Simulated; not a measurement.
# Be_Li in LiF (Fm-3m), charge +1, part 2 of 2

One charge state (+1) of a substitutional impurity in LiF (Fm-3m), run in a cell of 54 host atoms with 1 Li taken out and 1 Be put in.

Plane-wave PAW DFT, PBEsol; relaxation and single points of a defect supercell at fixed charge in a uniform background.

So far: The structure; Relaxation, PBEsol.

**3. Single point on the relaxed structure**

Level of this step: plane-wave PAW DFT, PBEsol; single point of a charged defect supercell on the structure relaxed with PBEsol; PAW set soft_1.

Defect states can disperse in a cell of this size, so the energy is taken again at a 2×2×2 shifted mesh, on the relaxed structure. This run also reports how far each state near the gap is spread.

The sampling is now a 2×2×2 shifted mesh.

The input, qp1.point/input.yaml:

```yaml
crystal:
  checkpoint: "../qp1.relax.run"
  host: checkpoint
total_charge: 1
basis:
  ecutwfc: 420
  xc_grid: 2
hamiltonian:
  xc: pbesol
  pseudopotentials: { kind: paw, paw: { folder: soft_1 }, xc_functional: pbe }
kpoints:
  mp_grid: { grid: [2, 2, 2], shift: [0.5, 0.5, 0.5] }
scf:
  occupations: { method: fermi_dirac, width: 0.01 }
  max_iter: 100
output:
  forces: true
  eigenvalues: true
  charged_corrections:
    epsilon: 2.09
    static_epsilon: 9.46
    defect_position: [0.666667, 0.666667, 0.333333]
  eigenstates: { localisation: true }
  populations: true
  band_densities: [{ bands: [v1, v1] }, { bands: [c1, c1] }]
  write_density: true
  write_potential: true
  volumetric_format: npy
checkpoint:
  read: "../qp1.relax.run"
  write: "../qp1.point.run"
  compress: false
  write_wavefunctions: false
  write_every: 100000
```

Started as:

```sh
> dft run input.yaml --threads 4 --pin off --max-ram 7536MiB --backend cpu --events-out ev --progress --plain --runs-dir out
```

Numbers of over 12 decimals in the logs are rounded to 6 here.

What it wrote:

```text
[...]
crystal.checkpoint: the structure is that of <dir>, a `relax` run, at its step 5: its result, under pbesol at a charge of 1 e; 54 atoms read, 0 with a starting moment; crystal.structure_sha256 for this input is
[...]
Crystal: 54 atoms, lattice volume = 434.138 Å³
Basis set: ecut = 420 eV, 8441 PW (Γ), exchange–correlation on 120×120×120 points (8 copies of the dense FFT grid, shifted against one another)
Bands: 188, of which v1, the nominal top of the filled ones, is band 134 counted from 1 (133 counted from 0)
Symmetry: 1 space group operations
[...]
k-points: 4 of 8 (time reversal used)
[...]
Stability of the state it starts from, as read at its close in the unpolarized treatment: not read negative (Ritz values of 1 − χ₀K, real part plus size of imaginary part, from 1.0 to 1.3, by its mixing steps under no symmetry)
[...]
iter 1 solved again at ethr=8.97e-7 eV; its pass at ethr=3.10e-3 eV (dr2=2.41e-3 eV) is discarded
[...]
SCF iter   6: F=-27069.045586 eV  HF=-27069.045586 eV  |F-HF|=1.54e-8  |Δ(HF+E_count)|=   8.27e-8  Δρ=2.68e-6  dr2=2.18e-8  ethr=3.73e-11  ⟨swp⟩=5.0  Hψ=3659  notcnv=0
SCF 1 converged in 6 iterations: F = -27069.045586 eV  dr2 = 2.18e-8
[...]
SCF converged after 6 iterations
Free energy (F): -27069.045586 eV
[...]
Internal energy: -27069.045586 eV  (E = F + TS)
E sigma→0 (E₀):  -27069.045586 eV
Fermi energy:    5.578247 eV
[...]
--- Forces (eV/Å), atoms counted from 1 ---
  atom   1  Li    -0.00064300    -0.00028893    -0.00380822
  atom   2  F      0.00261672     0.00241060    -0.00002810
  [... 18 atoms left out ...]
  atom  21  Li     0.00288244    -0.00250093    -0.00181784
  [... 6 atoms left out ...]
  atom  28  F     -0.02149170    -0.01246457    -0.01212019
  [... 3 atoms left out ...]
  atom  32  F     -0.01516033    -0.00989684    -0.01227140
  [... 1 atom left out ...]
  atom  34  F      0.01178493     0.01623757     0.02140535
  [... 2 atoms left out ...]
  atom  37  Li    -0.00058148    -0.00325546     0.00329841
  [... 6 atoms left out ...]
  atom  44  F     -0.00994170    -0.01417594    -0.01889368
  [... 1 atom left out ...]
  atom  46  F      0.01573795     0.01132441     0.01193310
  [... 2 atoms left out ...]
  atom  49  Li    -0.00183784    -0.00244162     0.00523506
  atom  50  F      0.01878187     0.01222164     0.00933653
  atom  51  Be    -0.00097520    -0.00194491     0.00105645
  [... 3 atoms left out ...]
  max |Σ_I F_I| component: 9.41e-6 eV/Å
--- Charged-cell corrections in eV (Makov–Payne, q = +1.000 e, ε = 2.090 of the electrons, 9.460 with the ions) ---
[...]
E_corr1          = +1.314032  (monopole, q²α_M/2εL)
  F Makov-Payne    = n/a  (the rows are of the electrons' constant alone; dft place-levels tells what screens the charge)
[...]
--- Band table (eV) ---
[...]
[... further k-points left out ...]
--- Löwdin populations: 54 sites ---
  site symbol       q [e]
     0     Li      2.2145
     1      F      7.7160
  [... 18 atoms left out ...]
    20     Li      2.2209
  [... 6 atoms left out ...]
    27      F      7.7018
  [... 3 atoms left out ...]
    31      F      7.7018
  [... 1 atom left out ...]
    33      F      7.7018
  [... 2 atoms left out ...]
    36     Li      2.2209
  [... 6 atoms left out ...]
    43      F      7.7018
  [... 1 atom left out ...]
    45      F      7.7018
  [... 2 atoms left out ...]
    48     Li      2.2209
    49      F      7.7018
    50     Be      0.3840
  [... 3 atoms left out ...]
  spilling = 0.006231 (of n_electrons = 268.000000)
--- Band densities, each state counted as filled ---
  window                                       electrons  max residual (eV)  cut levels
  bands: [v1, v1]                               2.000000             3.2e-9           1
  bands: [c1, c1]                               2.000000             7.6e-5           0
```

It took 28 s on 4 threads of Arm Neoverse V1, shared host; peak memory 1.7 GiB; 1.8 min of CPU time.

The column dr2 measures how far the density is from self-consistency, as an energy; F and HF (Harris–Foulkes) agree once it is small.

Under PBEsol at a 2×2×2 shifted mesh the largest force component on this structure is 0.02 eV/Å.

States next to the filling edge at the first k-point, on the run's own zero (eigenstates.tsv). The participation number counts the atoms that a state is spread over, of 54; bands count from 0.

```csv
spin,band,energy (eV),occupation,participation,largest share on,share
both,128,0.909,2.00,16.5,F16,0.12
both,129,0.916,2.00,20.9,F40,0.07
both,130,0.948,2.00,17.8,F42,0.09
both,131,0.949,2.00,17.7,F18,0.09
both,132,1.027,2.00,24.3,F26,0.06
both,133,1.027,2.00,24.3,F14,0.06
both,134,10.114,0.00,51.9,Be51,0.03
both,135,11.140,0.00,47.7,Be51,0.03
both,136,11.543,0.00,38.5,F28,0.05
both,137,11.543,0.00,38.5,F34,0.04
both,138,11.628,0.00,48.0,F26,0.03
```

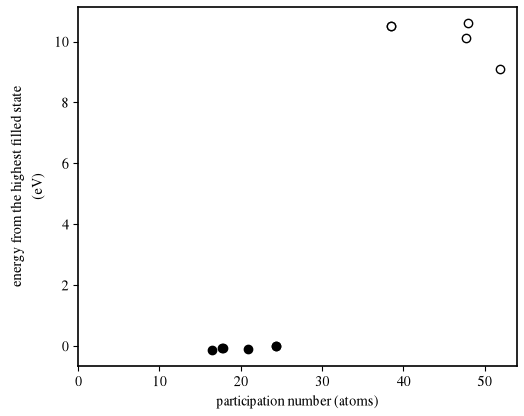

States next to the filling edge at the first k-point: energy against spread. Filled marks are occupied, open marks empty.

Under PBEsol at the first k-point of a 2×2×2 shifted mesh, the highest filled state is spread over 24 of 54 atoms, and the lowest empty one, 9.09 eV above it, is spread over 52 of 54 atoms.

Valence electrons by atom (Löwdin), nearest atoms first, with the excess over far atoms of the same element, which can also hold differences between inequivalent host sites (the log counts sites from 0):

```csv
atom,distance from the centre (Å),electrons,excess
Be51,0.01,0.384,-
F32,1.79,7.702,-0.015
F50,1.79,7.702,-0.015
F44,1.79,7.702,-0.015
F34,1.79,7.702,-0.015
F28,1.79,7.702,-0.015
F46,1.80,7.702,-0.015
Li37,2.85,2.221,0.004
```

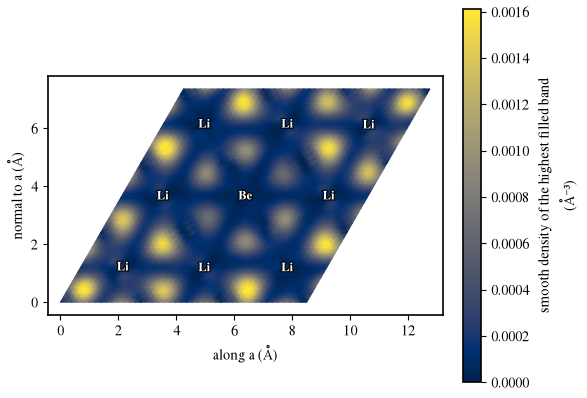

Smooth density of the highest filled band in the ac plane at fractional y = 0.667, through the centre, with atoms of Li and Be within 0.45 Å of it.

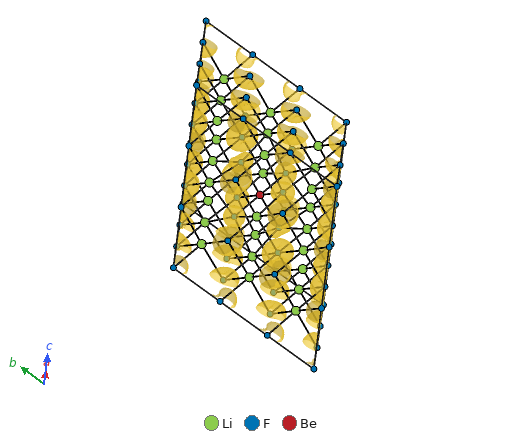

Surface of smooth density of the highest filled band = 0.016 Å⁻³, which holds about 70 % of the integral of its size. Bonds to atoms that aren't drawn are left out.

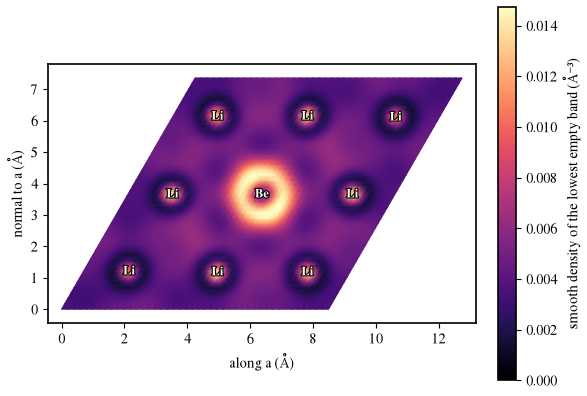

Smooth density of the lowest empty band in the ac plane at fractional y = 0.667, through the centre, with atoms of Li and Be within 0.45 Å of it.

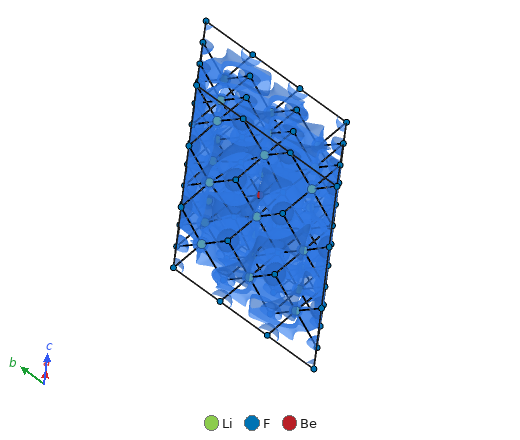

Surface of smooth density of the lowest empty band = 0.0043 Å⁻³, which holds about 70 % of the integral of its size. Bonds to atoms that aren't drawn are left out.

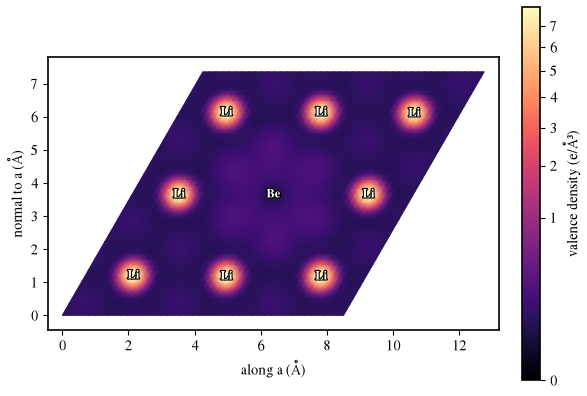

Valence density in the ac plane at fractional y = 0.667, through the centre, with atoms of Li and Be within 0.45 Å of it. It is the smooth field of the valence electrons, not physical close to the nuclei. The colour scale is stretched toward low values.

From the caveats of place-levels on the PBEsol run of this state at a 2×2×2 shifted mesh, each cut to its opening words:

- charge +1: it parts from the run at its places by a charge that spreads by about 2.5 Å along one vector (1.2 Å or more is wide), by its potential at epsilon 2.09, taken [...]
- charge +1: its alignment with the host at atomic sites is doubtful: the cell is too small to show whether the defect's potential has decayed: take a larger one

**4. Results**

| Item | Value |
| --- | --- |
| charge | +1 |
| total moment | none, the run has no spin polarisation |
| energy gained in the first finished relaxation of this state as set up | 1.56 eV, from the randomly displaced start |
| largest displacement from the ideal sites | 0.21 Å |
| neighbours of Be51 | F 1.79, F 1.79, F 1.79, F 1.79, F 1.79, F 1.79 Å |
| move of Be51 off its site | 0.00 Å |
| highest filled state at the first k-point | spread over 24 of 54 atoms |
| lowest empty state at the first k-point | 9.09 eV above it, spread over 52 of 54 atoms |

What this shows: At charge +1 the cell relaxes by 1.56 eV from its start (a figure that depends in part on that start) in its first finished relaxation; after the last one (PBEsol) atoms stand up to 0.21 Å from the ideal sites; at the first k-point the highest filled state is spread over 24 of 54 atoms and the lowest empty one lies 9.09 eV above it. place-levels (PBEsol) holds charge +1 at 0 μB, and puts (+1/0) at 8.01 eV above the valence top, with a gap of 9.06 eV. The energy fell by 1.561 eV from the randomly displaced start; against the sites as typed, F28 ends farthest off, by 0.21 Å, once the mean shift is taken out. Against a neutral run at the same places, place-levels reads the difference in charge as wide (2.55 Å where it is widest against the cell, wide from 1.20 Å); the carrier so read can be that of either run. Keep in mind: the images are only 8.5 Å apart; PBEsol makes the gap too small and tends to spread out bound carriers.

[Logs are printed without paths, hosts, clocks, repeated set-up lines and the standing remarks that a program may print on its own settings, such as how far it seeks lower states.]

[Hosts, paths, dates, database ids (printed as entryN), source tags and the programs' standing remarks are cut or masked in the printed files.]

[A defect's name tells the site on which it was built; relaxed atoms can leave that site.]

[For some hosts the program warned that the k-mesh of the response run may be too coarse for force constants and the static dielectric constant; such warnings are not shown here.]
